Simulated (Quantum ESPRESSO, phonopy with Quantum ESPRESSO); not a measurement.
# HfO2 (Fm-3m): a volume series of phonon spectra, part 6 of 8

Aim: how the vibrations of HfO2 shift with volume, and the expansion that follows.

Quantum ESPRESSO 7.5; DFT PBEsol, scalar-relativistic, plane waves, PseudoDojo norm-conserving pseudopotentials.

So far. Step 5 (Born charges and dielectric tensor): The Born charges sum to zero within 5.3e-4 e; the rest is removed before use. Acoustic frequencies in this log differ from zero by the error of the sum rule, which ph.x does not impose. This version of ph.x has a suspected fault in its gradient-corrected response, so the tensors carry some doubt. Step 6 (A displaced supercell): At this level the gap is 3.78 eV on the k-mesh of the self-consistent run, which can miss the band edges.

## Step 8: Phonons, V/V0 1

This step: DFT PBEsol, scalar-relativistic, plane waves, PseudoDojo norm-conserving pseudopotentials (phonopy with Quantum ESPRESSO 4.10.0 / 7.5).

It took 11 min on 8 threads of Arm Neoverse V1, shared host; 75 min of CPU time.

Numbers from this step:

```
point group                  : m-3m
highest frequency            : 699.7 cm⁻¹
lowest frequency on the path : -224.7 cm⁻¹
```

Phonopy, LO-TO term from ph.x's tensors. Phonon branches along the path, in cm⁻¹:

```csv
point,branch 1,branch 2,branch 3,branch 4,branch 5,branch 6,branch 7,branch 8,branch 9
Γ,0,0,0,237,237,586,586,586,624
X,-225,98,98,257,308,308,567,567,700
U,-60,100,145,217,344,355,550,582,669
jump to K,-60,100,145,217,344,355,550,582,669
Γ,0,0,0,237,237,586,586,586,624
L,89,89,193,407,407,508,520,520,595
W,100,173,177,186,186,473,473,638,639
X,-225,98,98,257,308,308,567,567,700
```

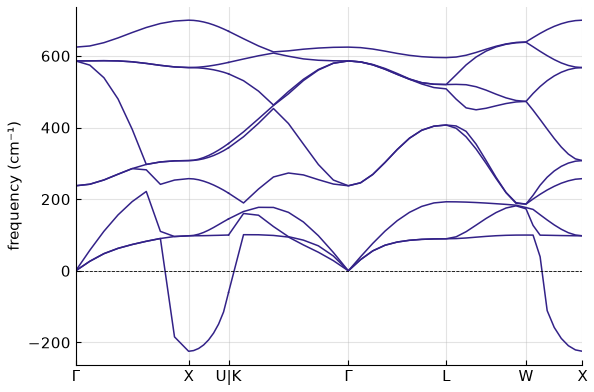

Phonon branches along the path.

The modes has structure finer than the step of the table below, so its rows give means over 50 cm⁻¹, whole bins alone (the curve runs from -229 to 730 cm⁻¹). Peaks (cm⁻¹: height): Hf 96.6: 0.0517, 187.2: 0.0212; O 301.8: 0.015, 585.4: 0.0288.

Phonopy on the run's constants, 19x19x19 mesh, Gaussian sigma 6.9 cm⁻¹. Modes against wavenumber; means over each step; values in 1/cm⁻¹/cell:

```csv
wavenumber (cm⁻¹),Hf,O
-200,0,3.7e-4
-150,0,6.1e-4
-100,0,5.0e-4
-50,0,4.4e-4
0,5.4e-5,4.9e-5
50,0.00353,4.5e-4
100,0.0284,0.00101
150,0.0111,0.00173
200,0.0133,0.00292
250,0.00250,0.00642
300,2.4e-4,0.0136
350,1.4e-4,0.0108
400,8.3e-5,0.0103
450,7.3e-5,0.00830
500,2.6e-5,0.00991
550,2.7e-5,0.0151
600,3.1e-4,0.0240
650,2.7e-4,0.0112
700,1.7e-5,0.00226
```

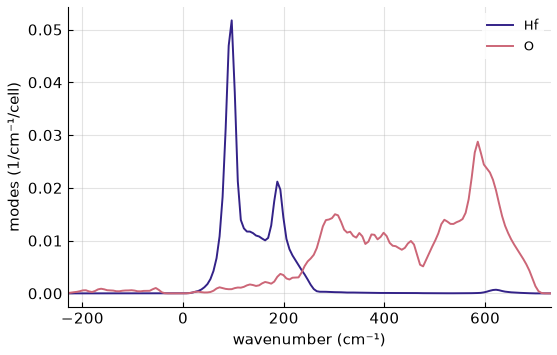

Modes against wavenumber.

No LO-TO term. The modes at Γ (shares of kinetic energy by element, %):

```csv
mode,frequency (cm⁻¹),symmetry,Hf %,O %
1,0.0,T1u,85,15
2,0.0,T1u,85,15
3,0.0,T1u,85,15
4,237.4,T1u,15,85
5,237.4,T1u,15,85
6,237.4,T1u,15,85
7,585.9,T2g,0,100
8,585.9,T2g,0,100
9,585.9,T2g,0,100
```

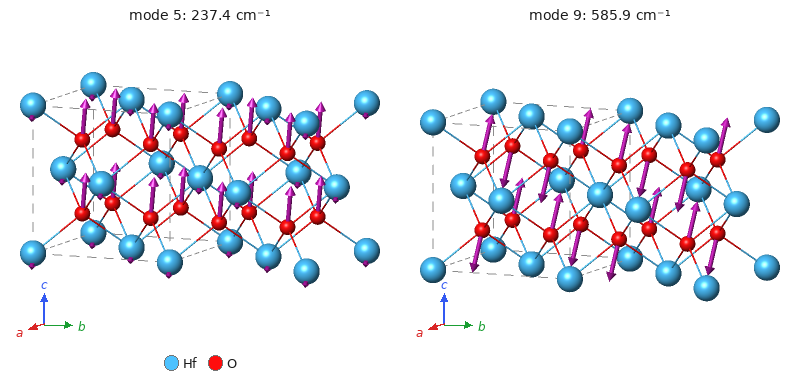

Displacement patterns of modes 5 and 9 at Γ; arrows are exaggerated. 1×2×1 conventional cells are drawn. Some periodic images of atoms are drawn too.

The lowest frequency on the path is -225 cm⁻¹, so the cell is unstable here and gives no valid free energy.

The time given is that of the 2 pw.x runs on displaced cells behind this step.

## Step 9: Ground state at this cell, V/V0 1.015

A tight ground state at this cell gives the energy of this member; its pressure is the stress at this cutoff, which can carry an offset from the finite basis.

This step: DFT PBEsol, scalar-relativistic, plane waves, PseudoDojo norm-conserving pseudopotentials (Quantum ESPRESSO 7.5).

System of this step: HfO2. Symmetry: Fm-3m, No. 225, cubic system. Conventional cell: a = 5.047 Å, b = 5.047 Å, c = 5.047 Å, α = 90.00°, β = 90.00°, γ = 90.00°. Hf has 8 O at 2.19 Å nearest. Nearest to O lie 4 Hf at 2.19 Å. Farther neighbours and most contacts between anions are not listed.

The input, scf.in:

```
&control
   calculation = 'scf'
   prefix = 'x'
   outdir = './tmp'
   pseudo_dir = './pseudo'
   tprnfor = .true.
   tstress = .true.
/
&system
   ibrav = 0
   nat = 3
   ntyp = 2
   ecutwfc = 84.0
   occupations = 'fixed'
   nbnd = 14
/
&electrons
   conv_thr = 1.0d-12
   mixing_beta = 0.7
   electron_maxstep = 100
/
ATOMIC_SPECIES
 Hf    178.4900  Hf.upf
 O      15.9990  O.upf
CELL_PARAMETERS angstrom
     0.000000000    2.523308621    2.523308621
     2.523308621    0.000000000    2.523308621
     2.523308621    2.523308621    0.000000000
ATOMIC_POSITIONS crystal
 Hf     0.000000000   0.000000000   0.000000000
 O      0.250000000   0.250000000   0.250000000
 O      0.750000000   0.750000000   0.750000000
K_POINTS automatic
 8 8 8 0 0 0
```

Launch:

```sh
OMP_NUM_THREADS=1 mpirun -n 8 pw.x -nk 8 -in scf.in > scf.out
```

The log of the run:

```text
[banner, memory and clock lines left out]
Program PWSCF v.7.5

     Message from routine setup:
     using ibrav=0 with symmetry is DISCOURAGED, use correct ibrav instead

     G-vector sticks info

     bravais-lattice index     =            0
     lattice parameter (alat)  =       6.7435  a.u.
     unit-cell volume          =     216.8392 (a.u.)^3
     number of atoms/cell      =            3
     number of atomic types    =            2
     number of electrons       =        24.00
[...]
atom    3 type  2   force =    -0.00000000   -0.00000000    0.00000000

     Total force =     0.000000     Total SCF correction =     0.000000

     Computing stress (Cartesian axis) and pressure

          total   stress  (Ry/bohr**3)                   (kbar)     P=      -38.98
[...]
-0.00000000  -0.00026500  -0.00000000           -0.00      -38.98       -0.00
  -0.00000000  -0.00000000  -0.00026500           -0.00       -0.00      -38.98

     XML data file, charge density, pseudopotentials, collected wavefunctions
[key lines of the parts left out:]
!    total energy              =    -179.15999462 Ry
convergence has been achieved in  22 iterations
```

Run time: 8.2 s. Hardware: 8 MPI ranks; 65 s of CPU time.

At this level the gap is 3.74 eV on the k-mesh of the self-consistent run, which can miss the band edges.

## Step 10: Born charges and dielectric tensor

In a polar crystal the Born charges and ε∞ give the long-range dipole term that a finite supercell misses. They are those of this k-mesh and were not tested on a denser one; where the gap is small they converge slowly, and the LO modes with them.

The input, ph.in:

```
phonons
&inputph
   prefix = 'x'
   outdir = './tmp'
   fildyn = 'x.dyn'
   tr2_ph = 1.0d-18
   epsil = .true.
/
0.000000000 0.000000000 0.000000000
```

scf.in is that of step 9.

Launch:

```sh
OMP_NUM_THREADS=1 mpirun -n 8 ph.x -nk 8 -in ph.in > ph.out
```

The log of the run:

```text
[banner, memory and clock lines left out]
Program PHONON v.7.5

     ./tmp/x.save/

     IMPORTANT: XC functional enforced from input :
     Exchange-correlation= PBESOL
                           (   1   4  10   8   0   0   0)
     Any further DFT definition will be discarded
     Please, verify this is what you really want

     G-vector sticks info

     Reading collected, re-writing distributed wavefunctions in ./tmp/

     Number and degeneracy of irreps per q-point
       N         xq(1)         xq(2)         xq(3)   N irreps
[...]
freq (    1) =      -0.650186 [THz] =     -21.687857 [cm-1]
     freq (    2) =      -0.650186 [THz] =     -21.687857 [cm-1]
     freq (    3) =      -0.650186 [THz] =     -21.687857 [cm-1]
[...]
freq (    8) =      17.091325 [THz] =     570.105233 [cm-1]
     freq (    9) =      17.091325 [THz] =     570.105233 [cm-1]
 **************************************************************************

     Mode symmetry, O_h (m-3m)  point group:

     freq (   1-   3) =        -21.7  [cm-1]   --> T_1u G_15  G_4- I
     freq (   4-   6) =        215.7  [cm-1]   --> T_1u G_15  G_4- I
     freq (   7-   9) =        570.1  [cm-1]   --> T_2g G_25' G_5+ R
```

It took 1.7 min on 8 MPI ranks; 14 min of CPU time.

The Born charges sum to zero within 5.3e-4 e; the rest is removed before use. Acoustic frequencies in this log differ from zero by the error of the sum rule, which ph.x does not impose. This version of ph.x has a suspected fault in its gradient-corrected response, so the tensors carry some doubt.

## Step 11: Forces on a displaced cell

One atom (for the harmonic constants) or a pair of atoms (for the cubic ones) is moved by a few hundredths of an ångström; the forces on all atoms give a column of force constants. The threshold is tight because the forces are small.

System of this step: HfO2. Symmetry: Imm2, No. 44, orthorhombic system. Conventional cell: a = 7.137 Å, b = 10.093 Å, c = 7.137 Å, α = 90.00°, β = 90.00°, γ = 90.00°. Nearest to Hf lie 8 O at 2.17 to 2.20 Å. Nearest to Hf lie 8 O at 2.19 Å. Hf has 8 O at 2.19 Å nearest. O has 4 Hf at 2.17 to 2.19 Å nearest. Farther neighbours and most contacts between anions are not listed.

The input, disp-00001.in:

```
&control
   calculation = 'scf'
   prefix = 'x'
   outdir = './tmp'
   pseudo_dir = './pseudo'
   tprnfor = .true.
   disk_io = 'none'
/
&system
   ibrav = 0
   nat = 24
   ntyp = 2
   ecutwfc = 84.0
   occupations = 'fixed'
   nbnd = 98
/
&electrons
   conv_thr = 1.0d-11
   mixing_beta = 0.7
   electron_maxstep = 100
/
ATOMIC_SPECIES
 Hf    178.4900  Hf.upf
 O      15.9990  O.upf
CELL_PARAMETERS angstrom
     0.000000000    5.046617243    5.046617243
     5.046617243    0.000000000    5.046617243
     5.046617243    5.046617243    0.000000000
ATOMIC_POSITIONS crystal
 Hf     0.002802300   0.000000000   0.000000000
 Hf     0.500000000   0.000000000   0.000000000
 Hf     0.000000000   0.500000000   0.000000000
 Hf     0.500000000   0.500000000   0.000000000
 Hf     0.000000000   0.000000000   0.500000000
 Hf     0.500000000   0.000000000   0.500000000
 Hf     0.000000000   0.500000000   0.500000000
 Hf     0.500000000   0.500000000   0.500000000
 O      0.125000000   0.125000000   0.125000000
 O      0.625000000   0.125000000   0.125000000
 O      0.125000000   0.625000000   0.125000000
 O      0.625000000   0.625000000   0.125000000
 O      0.125000000   0.125000000   0.625000000
 O      0.625000000   0.125000000   0.625000000
 O      0.125000000   0.625000000   0.625000000
 O      0.625000000   0.625000000   0.625000000
 O      0.375000000   0.375000000   0.375000000
 O      0.875000000   0.375000000   0.375000000
 O      0.375000000   0.875000000   0.375000000
 O      0.875000000   0.875000000   0.375000000
 O      0.375000000   0.375000000   0.875000000
 O      0.875000000   0.375000000   0.875000000
 O      0.375000000   0.875000000   0.875000000
 O      0.875000000   0.875000000   0.875000000
K_POINTS automatic
 3 3 3 0 0 0
```

Launch:

```sh
OMP_NUM_THREADS=1 mpirun -n 4 pw.x -nk 4 -in disp-00001.in > disp-00001.out
```

The log of the run:

```text
[banner, memory and clock lines left out]
Program PWSCF v.7.5

     Message from routine setup:
     using ibrav=0 with symmetry is DISCOURAGED, use correct ibrav instead

     G-vector sticks info

     bravais-lattice index     =            0
     lattice parameter (alat)  =      13.4870  a.u.
     unit-cell volume          =    1734.7133 (a.u.)^3
     number of atoms/cell      =           24
     number of atomic types    =            2
     number of electrons       =       192.00
[...]
atom    1 type  1   force =    -0.00000000   -0.00774362   -0.00774362
     atom    2 type  1   force =     0.00000000    0.00498450    0.00498450
     atom    3 type  1   force =     0.00243361   -0.00246934    0.00255026
[...]
atom   23 type  2   force =     0.00051213    0.00037956    0.00037956
     atom   24 type  2   force =    -0.00067169    0.00019287    0.00019287

     Total force =     0.016000     Total SCF correction =     0.000005
     Message from routine punch:
     Nothing written, as per user request (disk_io='none')
[key lines of the parts left out:]
!    total energy              =   -1433.27973006 Ry
convergence has been achieved in  26 iterations
```

It took 6.8 min on 4 MPI ranks; 27 min of CPU time.

## Step 12: Lattice dynamics at this volume, V/V0 1.015

This step: DFT PBEsol, scalar-relativistic, plane waves, PseudoDojo norm-conserving pseudopotentials (phonopy with Quantum ESPRESSO 4.10.0 / 7.5).

The job ended after 14 min (8 threads; 83 min of CPU time).

The lowest frequency on the path is -233 cm⁻¹, so the cell is unstable here and gives no valid free energy. The highest zone-centre mode (no LO–TO term) moved by -2.2 % for a volume change of +1.5 %.

The time given is that of the 2 pw.x runs on displaced cells behind this step.

## Step 13: Ground state at this cell, V/V0 0.985

A tight ground state at this cell gives the energy of this member; its pressure is the stress at this cutoff, which can carry an offset from the finite basis.

This step: DFT PBEsol, scalar-relativistic, plane waves, PseudoDojo norm-conserving pseudopotentials (Quantum ESPRESSO 7.5).

System of this step: HfO2. The structure is cubic, space group Fm-3m (No. 225). The conventional cell has a = 4.996 Å, b = 4.996 Å, c = 4.996 Å, α = 90.00°, β = 90.00°, γ = 90.00°. Nearest to Hf lie 8 O at 2.16 Å. Nearest to O lie 4 Hf at 2.16 Å. Farther neighbours and most contacts between anions are not listed.

Changes to scf.in since step 10:

```diff
@@ -25,5 +25,5 @@
 CELL_PARAMETERS angstrom
-     0.000000000    2.523308621    2.523308621
-     2.523308621    0.000000000    2.523308621
-     2.523308621    2.523308621    0.000000000
+     0.000000000    2.498199407    2.498199407
+     2.498199407    0.000000000    2.498199407
+     2.498199407    2.498199407    0.000000000
 ATOMIC_POSITIONS crystal
```

Launch:

```sh
OMP_NUM_THREADS=1 mpirun -n 8 pw.x -nk 8 -in scf.in > scf.out
```

The log of the run:

```text
[banner, memory and clock lines left out]
Program PWSCF v.7.5

     Message from routine setup:
     using ibrav=0 with symmetry is DISCOURAGED, use correct ibrav instead

     G-vector sticks info

     bravais-lattice index     =            0
     lattice parameter (alat)  =       6.6764  a.u.
     unit-cell volume          =     210.4301 (a.u.)^3
     number of atoms/cell      =            3
     number of atomic types    =            2
     number of electrons       =        24.00
[...]
atom    3 type  2   force =    -0.00000000    0.00000000    0.00000000

     Total force =     0.000000     Total SCF correction =     0.000000

     Computing stress (Cartesian axis) and pressure

          total   stress  (Ry/bohr**3)                   (kbar)     P=       41.62
[...]
-0.00000000   0.00028291  -0.00000000           -0.00       41.62       -0.00
   0.00000000  -0.00000000   0.00028291            0.00       -0.00       41.62

     XML data file, charge density, pseudopotentials, collected wavefunctions
[key lines of the parts left out:]
!    total energy              =    -179.15996325 Ry
convergence has been achieved in  20 iterations
```

Run time: 7.7 s. Hardware: 8 MPI ranks.

The run ends at a pressure of 4.16 GPa.

## Step 14: Born charges and dielectric tensor

In a polar crystal the Born charges and ε∞ give the long-range dipole term that a finite supercell misses. They are those of this k-mesh and were not tested on a denser one; where the gap is small they converge slowly, and the LO modes with them.

ph.in is that of step 10.

scf.in is that of step 13.

Launch:

```sh
OMP_NUM_THREADS=1 mpirun -n 8 ph.x -nk 8 -in ph.in > ph.out
```

The log of the run:

```text
[banner, memory and clock lines left out]
Program PHONON v.7.5

     ./tmp/x.save/

     IMPORTANT: XC functional enforced from input :
     Exchange-correlation= PBESOL
                           (   1   4  10   8   0   0   0)
     Any further DFT definition will be discarded
     Please, verify this is what you really want

     G-vector sticks info

     Reading collected, re-writing distributed wavefunctions in ./tmp/

     Number and degeneracy of irreps per q-point
       N         xq(1)         xq(2)         xq(3)   N irreps
[...]
freq (    1) =      -0.633216 [THz] =     -21.121801 [cm-1]
     freq (    2) =      -0.633216 [THz] =     -21.121801 [cm-1]
     freq (    3) =      -0.633216 [THz] =     -21.121801 [cm-1]
[...]
freq (    8) =      17.898598 [THz] =     597.032968 [cm-1]
     freq (    9) =      17.898598 [THz] =     597.032968 [cm-1]
 **************************************************************************

     Mode symmetry, O_h (m-3m)  point group:

     freq (   1-   3) =        -21.1  [cm-1]   --> T_1u G_15  G_4- I
     freq (   4-   6) =        248.0  [cm-1]   --> T_1u G_15  G_4- I
     freq (   7-   9) =        597.0  [cm-1]   --> T_2g G_25' G_5+ R
```

Elapsed: 1.7 min, on 8 MPI ranks; 13 min of CPU time.

ε∞:

```
5.22 0.00 0.00
0.00 5.22 0.00
0.00 0.00 5.22
```

The Born charges sum to zero within 5.2e-4 e; the rest is removed before use. Acoustic frequencies in this log differ from zero by the error of the sum rule, which ph.x does not impose. This version of ph.x has a suspected fault in its gradient-corrected response, so the tensors carry some doubt.

## Step 15: Forces on a displaced cell

One atom (for the harmonic constants) or a pair of atoms (for the cubic ones) is moved by a few hundredths of an ångström; the forces on all atoms give a column of force constants. The threshold is tight because the forces are small.

System of this step: HfO2. Symmetry: Imm2, No. 44, orthorhombic system. The conventional cell has a = 7.066 Å, b = 9.993 Å, c = 7.066 Å, α = 90.00°, β = 90.00°, γ = 90.00°. Nearest to Hf lie 8 O at 2.15 to 2.18 Å. Nearest to Hf lie 8 O at 2.16 Å. Hf has 8 O at 2.16 Å nearest. O has 4 Hf at 2.15 to 2.16 Å nearest. Farther neighbours and most contacts between anions are not listed.

Changes to disp-00001.in since step 11:

```diff
@@ -25,7 +25,7 @@
 CELL_PARAMETERS angstrom
-     0.000000000    5.046617243    5.046617243
-     5.046617243    0.000000000    5.046617243
-     5.046617243    5.046617243    0.000000000
+     0.000000000    4.996398815    4.996398815
+     4.996398815    0.000000000    4.996398815
+     4.996398815    4.996398815    0.000000000
 ATOMIC_POSITIONS crystal
- Hf     0.002802300   0.000000000   0.000000000
+ Hf     0.002830466   0.000000000   0.000000000
  Hf     0.500000000   0.000000000   0.000000000
```

Launch:

```sh
OMP_NUM_THREADS=1 mpirun -n 4 pw.x -nk 4 -in disp-00001.in > disp-00001.out
```

The log of the run:

```text
[banner, memory and clock lines left out]
Program PWSCF v.7.5

     Message from routine setup:
     using ibrav=0 with symmetry is DISCOURAGED, use correct ibrav instead

     G-vector sticks info

     bravais-lattice index     =            0
     lattice parameter (alat)  =      13.3528  a.u.
     unit-cell volume          =    1683.4409 (a.u.)^3
     number of atoms/cell      =           24
     number of atomic types    =            2
     number of electrons       =       192.00
[...]
atom    1 type  1   force =    -0.00000000   -0.00881143   -0.00881143
     atom    2 type  1   force =     0.00000000    0.00519170    0.00519170
     atom    3 type  1   force =     0.00253902   -0.00254809    0.00265200
[...]
atom   23 type  2   force =     0.00024549    0.00062834    0.00062834
     atom   24 type  2   force =    -0.00042866    0.00042228    0.00042228

     Total force =     0.017379     Total SCF correction =     0.000001
     Message from routine punch:
     Nothing written, as per user request (disk_io='none')
[key lines of the parts left out:]
!    total energy              =   -1433.27946297 Ry
convergence has been achieved in  30 iterations
```

Run time: 7.6 min. Hardware: 4 MPI ranks.

## Step 16: Lattice dynamics at this volume, V/V0 0.985

This step: DFT PBEsol, scalar-relativistic, plane waves, PseudoDojo norm-conserving pseudopotentials (phonopy with Quantum ESPRESSO 4.10.0 / 7.5).

Run time: 8.3 min. Hardware: 8 threads.

The lowest frequency on the path is -215 cm⁻¹, so the cell is unstable here and gives no valid free energy. The highest zone-centre mode (no LO–TO term) moved by +2.3 % for a volume change of -1.5 %.

The time given is that of the 2 pw.x runs on displaced cells behind this step.

## Step 17: Ground state at this cell, V/V0 1.03

A tight ground state at this cell gives the energy of this member; its pressure is the stress at this cutoff, which can carry an offset from the finite basis.

This step: DFT PBEsol, scalar-relativistic, plane waves, PseudoDojo norm-conserving pseudopotentials (Quantum ESPRESSO 7.5).

System of this step: HfO2. Symmetry: Fm-3m, No. 225, cubic system. The conventional cell has a = 5.071 Å, b = 5.071 Å, c = 5.071 Å, α = 90.00°, β = 90.00°, γ = 90.00°. Nearest to Hf lie 8 O at 2.20 Å. O has 4 Hf at 2.20 Å nearest. Farther neighbours and most contacts between anions are not listed.

Changes to scf.in since step 14:

```diff
@@ -25,5 +25,5 @@
 CELL_PARAMETERS angstrom
-     0.000000000    2.498199407    2.498199407
-     2.498199407    0.000000000    2.498199407
-     2.498199407    2.498199407    0.000000000
+     0.000000000    2.535677979    2.535677979
+     2.535677979    0.000000000    2.535677979
+     2.535677979    2.535677979    0.000000000
 ATOMIC_POSITIONS crystal
```

Launch:

```sh
OMP_NUM_THREADS=1 mpirun -n 8 pw.x -nk 8 -in scf.in > scf.out
```

The log of the run:

```text
[banner, memory and clock lines left out]
Program PWSCF v.7.5

     Message from routine setup:
     using ibrav=0 with symmetry is DISCOURAGED, use correct ibrav instead

     G-vector sticks info

     bravais-lattice index     =            0
     lattice parameter (alat)  =       6.7765  a.u.
     unit-cell volume          =     220.0437 (a.u.)^3
     number of atoms/cell      =            3
     number of atomic types    =            2
     number of electrons       =        24.00
[...]
atom    3 type  2   force =     0.00000000    0.00000000    0.00000000

     Total force =     0.000000     Total SCF correction =     0.000000

     Computing stress (Cartesian axis) and pressure

          total   stress  (Ry/bohr**3)                   (kbar)     P=      -74.78
[...]
-0.00000000  -0.00050832  -0.00000000           -0.00      -74.78       -0.00
  -0.00000000  -0.00000000  -0.00050832           -0.00       -0.00      -74.78

     XML data file, charge density, pseudopotentials, collected wavefunctions
[key lines of the parts left out:]
!    total energy              =    -179.15876011 Ry
convergence has been achieved in  29 iterations
```

Elapsed: 11 s, on 8 MPI ranks; 84 s of CPU time.

The run ends at a pressure of -7.48 GPa.

[end of part 6 of 8]

[Logs are printed without paths, hosts, clocks, repeated set-up lines and the standing remarks that a program may print on its own settings, such as how far it seeks lower states.]

[Hosts, paths, dates, database ids (printed as entryN), source tags and the programs' standing remarks are cut or masked in the printed files.]

[A step with changed settings may run another functional than the one named; its input shows which.]

[Of the runs on displaced cells, only some may be shown.]
